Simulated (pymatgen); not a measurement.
# Reading strain from powder lines: ScAs

ScAs in the cubic space group Fm3̄m, a = 5.464 Å. Kinematic patterns for Mo Kα radiation (0.7107 Å), computed for this cell and for copies with all axes scaled by −2.0 % and −1.0 %.

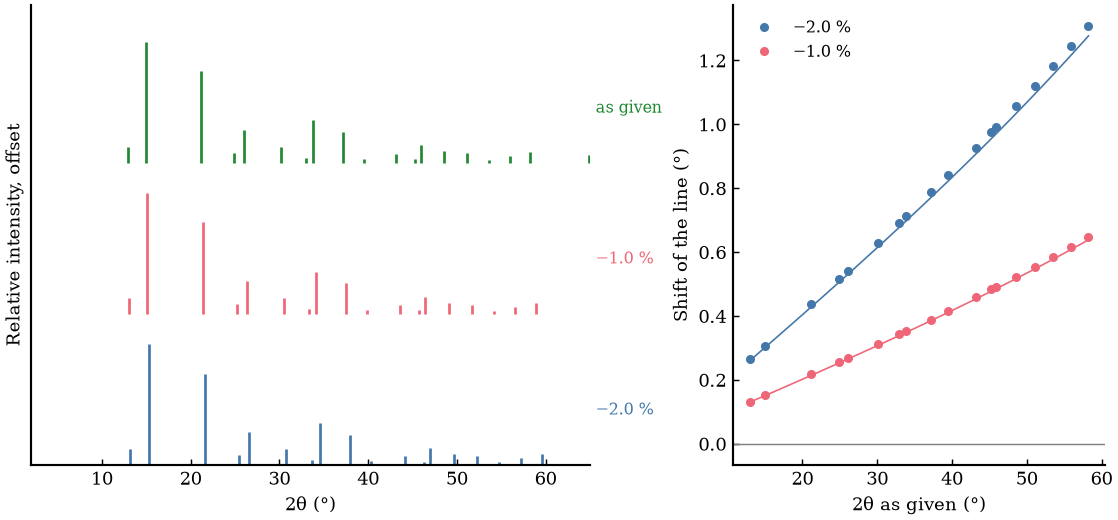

When every axis shrinks by 2.0 %, (111) at 12.94° moves by 0.27° and (642) at 58.25° by 1.31°. Differentiating Bragg's law gives Δ(2θ) = −2 tan θ · Δd/d (the curves on the right), so the same strain shifts lines at high angles most. That's why lattice constants are best taken from them.

Measured cost of the runs behind these results (pymatgen, X-ray powder pattern, ScAs): 2 runs, 1.3 to 1.4 s each, on 1 thread of Arm Neoverse V2, shared host.
